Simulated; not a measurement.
# TiTe2: how the settings move a relaxation

Question: which choices in the input matter for TiTe2?

Program: an electronic-structure code. Level of theory: reference: DFT, PBEsol, PAW with the program's default frozen-core files, scalar-relativistic; relaxation of cell and atoms. These are calculated values, not measurements.

### Step 1. The system as given

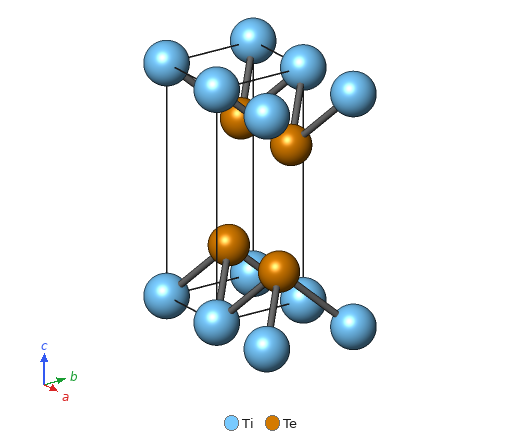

Start, viewed slightly off an axis; titanium blue, tellurium orange. 2×1×1 cells are drawn. Atoms on the faces are drawn again on the opposite ones.

Structure file:

```cif
data_structure
_symmetry_space_group_name_H-M 'P 1'
_symmetry_Int_Tables_number 1
_cell_length_a 3.7770
_cell_length_b 3.7770
_cell_length_c 6.4980
_cell_angle_alpha 90.000
_cell_angle_beta 90.000
_cell_angle_gamma 120.000
_cell_volume 80.28
loop_
_atom_site_label
_atom_site_type_symbol
_atom_site_fract_x
_atom_site_fract_y
_atom_site_fract_z
_atom_site_occupancy
Ti1 Ti 0.00000 0.00000 0.00000 1
Te1 Te 0.66667 0.33333 0.26280 1
Te2 Te 0.33333 0.66667 0.73720 1
```

### Step 2. Reference

File input.yaml:

```yaml
crystal:
  lattice:
    - [3.777, 0.0, 0.0]
    - [-1.8885, 3.2709779501, 0.0]
    - [0.0, 0.0, 6.498]
  atoms:
    - { symbol: Ti, position: [0.0, 0.0, 0.0] }
    - { symbol: Te, position: [0.666666666667, 0.333333333333, 0.2628] }
    - { symbol: Te, position: [0.333333333333, 0.666666666667, 0.7372] }
kpoints:
  mp_grid: { grid: [12, 12, 6] }
scf:
  occupations: { method: fermi_dirac, width: 0.1 }
hamiltonian:
  xc: pbesol
  pseudopotentials: { kind: paw }
relax:
  f_tol: 0.002
  max_steps: 80
  cell: {}
output:
  forces: true
  stress: true
```

On the command line:

```
$ dft run input.yaml --threads 2 --pin off --max-ram 5120MiB --backend cpu --events-out ev --progress --plain --runs-dir out
```

Excerpt of the output:

```text
[...]
Basis set: ecut = 420 eV, 1581 PW (Γ), exchange–correlation on 54×54×90 points (8 copies of the dense FFT grid, shifted against one another)
[...]
k-points: 100 of 864
[...]
SCF iter   1: F=—  HF=-16279.083268 eV  |F-HF|=—  |Δ(HF+E_count)|=         —  Δρ=6.61e-3  dr2=5.24e-2  ethr=1.77e-3  ⟨swp⟩=5.6  Hψ=11776  notcnv=0
preconditioner: auto → LDOS  [metal: Δε(μ)=0.034 eV  Ē_g=6.362 eV  σ=0.100 eV  W_gap=0.08  n_scr=22 (ndim 8)  ℏωp=16.6 eV  f_vac=0.014  D(μ)=1.28/eV (n_scr^D=2)  β→1.0]
SCF iter   2: F=—  HF=-16279.083830 eV  |F-HF|=—  |Δ(HF+E_count)|=   5.61e-4  Δρ=7.39e-3  dr2=8.14e-2  ethr=1.19e-4  ⟨swp⟩=2.0  Hψ=5100  notcnv=0
[...]
relax step   1: F+E_penalty+E_count = -16279.07569478 eV  Δ(F+E_penalty+E_count) = +0.000e0 eV  max|allowed force component| = 1.104e-1 eV/Å  Δτ_max = 0.0000 Å  P = -2.250 GPa  Ω = 80.279 Å³  (6 SCF iters, dr2 threshold 1.00e-7 eV, accepted)
[...]
Basis set: ecut = 420 eV, 1389 PW (Γ), exchange–correlation on 54×54×90 points (8 copies of the dense FFT grid, shifted against one another)
[...]
relax step   2: F+E_penalty+E_count = -16279.07641967 eV  Δ(F+E_penalty+E_count) = -7.249e-4 eV  max|allowed force component| = 1.554e-1 eV/Å  Δτ_max = 0.0846 Å  P = +1.799 GPa  Ω = 72.512 Å³  energy of the carried Pulay correction = +1.267e-3 eV  (8 SCF iters
[...]
Basis set: ecut = 420 eV, 1497 PW (Γ), exchange–correlation on 54×54×90 points (8 copies of the dense FFT grid, shifted against one another)
[...]
relax step   3: F+E_penalty+E_count = -16279.10371999 eV  Δ(F+E_penalty+E_count) = -2.803e-2 eV  max|allowed force component| = 4.282e-2 eV/Å  Δτ_max = 0.0171 Å  P = -0.127 GPa  Ω = 76.882 Å³  energy of the carried Pulay correction = +5.386e-4 eV  (12 SCF iter
[...]
Basis set: ecut = 420 eV, 1485 PW (Γ), exchange–correlation on 54×54×90 points (8 copies of the dense FFT grid, shifted against one another)
[...]
relax step   4: F+E_penalty+E_count = -16279.10456732 eV  Δ(F+E_penalty+E_count) = -8.473e-4 eV  max|allowed force component| = 1.214e-2 eV/Å  Δτ_max = 0.0150 Å  P = +0.004 GPa  Ω = 76.160 Å³  energy of the carried Pulay correction = +6.562e-4 eV  (6 SCF iters
[...]
relax step   5: F+E_penalty+E_count = -16279.10457951 eV  Δ(F+E_penalty+E_count) = -1.219e-5 eV  max|allowed force component| = 8.404e-4 eV/Å  Δτ_max = 0.0024 Å  P = -0.006 GPa  Ω = 76.262 Å³  energy of the carried Pulay correction = +6.396e-4 eV  (6 SCF iters
Basis set: ecut = 420 eV, 1485 PW (Γ), exchange–correlation on 50×50×90 points (8 copies of the dense FFT grid, shifted against one another)
[...]
SCF iter   6: F=-16279.103943 eV  HF=-16279.103943 eV  |F-HF|=3.64e-12  |Δ(HF+E_count)|=    0.00e0  Δρ=6.92e-8  dr2=8.38e-12  ethr=1.00e-12  ⟨swp⟩=6.1  Hψ=11204  notcnv=0
[...]
relax step   6: F+E_penalty+E_count = -16279.10394326 eV  Δ(F+E_penalty+E_count) = +6.363e-4 eV  max|allowed force component| = 7.534e-4 eV/Å  Δτ_max = 0.0000 Å  P = -0.006 GPa  Ω = 76.262 Å³  stress off target by 1.52e-2 GPa  SCF on the basis re-selected at t
[...]
SCF converged after 6 iterations
Free energy (F): -16279.103943 eV
[...]
E sigma→0 (E₀):  -16279.080938 eV
[...]
Fermi energy:    10.940683 eV
[...]
  P = ⅓ Tr σ = -0.0058 GPa (-0.058 kbar)
--- Relaxed structure (5 steps of the walk, 4 accepted, 1 SCFs on fresh bases) ---
[...]
```

Run time: 20 s. Hardware: 2 threads of Intel Xeon Platinum 8488C (Sapphire Rapids), shared host; peak memory 0.57 GiB.

### Step 3. Variant: chi_scale 0.3, scf.algorithm density_mixing, eigensolver.kind davidson

Edit input.yaml of step 2 so:

```diff
@@ -13,2 +13,5 @@
   occupations: { method: fermi_dirac, width: 0.1 }
+  initial_density: { chi_scale: 0.3 }
+  algorithm: density_mixing
+  eigensolver: { kind: davidson }
 hamiltonian:
@@ -23 +26,5 @@
   stress: true
+  write_density: true
+  write_potential: true
+  elf: true
+  volumetric_format: npy
```

On the command line:

```
$ dft run input.yaml --threads 2 --pin off --max-ram 5120MiB --backend cpu --events-out ev --progress --plain --runs-dir out
```

The program printed (excerpt; [...] marks lines left out):

```text
[...]
Pseudopotentials: kind: paw
Pseudopotential: Ti, paw, valence charge 12, recommended cutoff 420 eV (normal), Ti.paw
Pseudopotential: Te, paw, valence charge 16, recommended cutoff 420 eV (normal), Te.paw
Functional definition: PBEsol
[...]
Crystal: 3 atoms, lattice volume = 80.279 Å³
Basis set: ecut = 420 eV, 1581 PW (Γ), exchange–correlation on 54×54×90 points (8 copies of the dense FFT grid, shifted against one another)
Bands: 27, of which v1, the nominal top of the filled ones, is band 22 counted from 1 (21 counted from 0)
Symmetry: 12 space group operations
Space group: P-3m1 (ITA 164), of the structure as read, at distance tolerance 4.3e-5 Å
k-points: 100 of 864
[...]
SCF iter   1: F=—  HF=-16303.500540 eV  |F-HF|=—  |Δ(HF+E_count)|=         —  Δρ=4.28e-1  dr2=3.35e2  ethr=1.00e-1  ⟨swp⟩=4.0  Hψ=6847  notcnv=0
[...]
relax step   1: F+E_penalty+E_count = -16279.07569478 eV  Δ(F+E_penalty+E_count) = +0.000e0 eV  max|allowed force component| = 1.103e-1 eV/Å  Δτ_max = 0.0000 Å  P = -2.250 GPa  Ω = 80.279 Å³  (11 SCF iters, dr2 threshold 1.00e-7 eV, accepted)
[...]
relax step   5: F+E_penalty+E_count = -16279.10457931 eV  Δ(F+E_penalty+E_count) = -1.177e-5 eV  max|allowed force component| = 8.466e-4 eV/Å  Δτ_max = 0.0024 Å  P = -0.006 GPa  Ω = 76.263 Å³  energy of the carried Pulay correction = +6.395e-4 eV  (6 SCF iters, dr2 threshold 9.21e-9 eV, accepted)
[...]
SCF converged after 7 iterations
Free energy (F): -16279.103943 eV
[...]
E sigma→0 (E₀):  -16279.080938 eV
Entropy (-TS):   -0.046011 eV (-15.337 meV/atom)
Fermi energy:    10.940435 eV
[...]
--- Forces (eV/Å), atoms counted from 1 ---
  atom   1  Ti     0.00000000     0.00000000     0.00000000
  atom   2  Te    -0.00000000    -0.00000000    -0.00071499
  atom   3  Te     0.00000000     0.00000000     0.00071499
[...]
--- Stress (GPa, compression-positive) ---
       -0.001662       0.000000      -0.000000
        0.000000      -0.001662       0.000000
       -0.000000       0.000000      -0.015403
  P = ⅓ Tr σ = -0.0062 GPa (-0.062 kbar)
--- Band table (eV; the first three rows and the last of 100) ---
[... band rows left out ...]
[...]
--- Relaxed structure (5 steps of the walk, 4 accepted, 1 SCFs on fresh bases) ---
  F+E_penalty+E_count = -16279.10394306 eV   max|allowed force component| = 7.150e-4 eV/Å   (the final SCF, on the basis selected at the relaxed cell)
  cell:  # Å, volume = 76.2627 Å³
    - [3.6975816470973477, -2.4169438915201538e-33, -1.4436952583350575e-17]
    - [-1.8487908235486739, 3.2021996389534104, 7.218476291675288e-18]
    - [-2.4837521283167456e-17, -1.7889679641836944e-33, 6.440888193850432]
  atoms:
    - { symbol: Ti, position: [-6.679289408107911e-35, -3.7092061506874214e-68, 1.779751180852372e-19] }
    - { symbol: Te, position: [0.6666666666666667, 0.33333333333333337, 0.26737298616144434] }
    - { symbol: Te, position: [0.33333333333333337, 0.6666666666666667, 0.7326270138385558] }
```

It took 32 s on 2 threads of Intel Xeon Platinum 8488C (Sapphire Rapids), shared host; peak memory 0.52 GiB.

Same state: the changed start and solver leaves the energy within 0.5 meV/atom.

### Step 4. Side by side

```
                                                                      run     ending  energy change  pressure (GPa)  gap (eV)  force (eV/Å)  cycles  time
                                                                reference  converged              0             0.0      0.00          0.00      44  20 s
1: chi_scale 0.3, scf.algorithm density_mixing, eigensolver.kind davidson  converged   0.0 meV/atom             0.0      0.00          0.00      52  32 s
```

Times don't compare one to one where runs were asked for different outputs or read a saved state (see the inputs); cycles may leave out searches for a lower state.

What this shows: Same state: the changed start and solver leaves the energy within 0.5 meV/atom. The reference has no spin polarisation; with Ti present, a magnetic state may lie lower.

The cell is layered and no dispersion term is used, so the spacing and stiffness across the layers are uncertain.
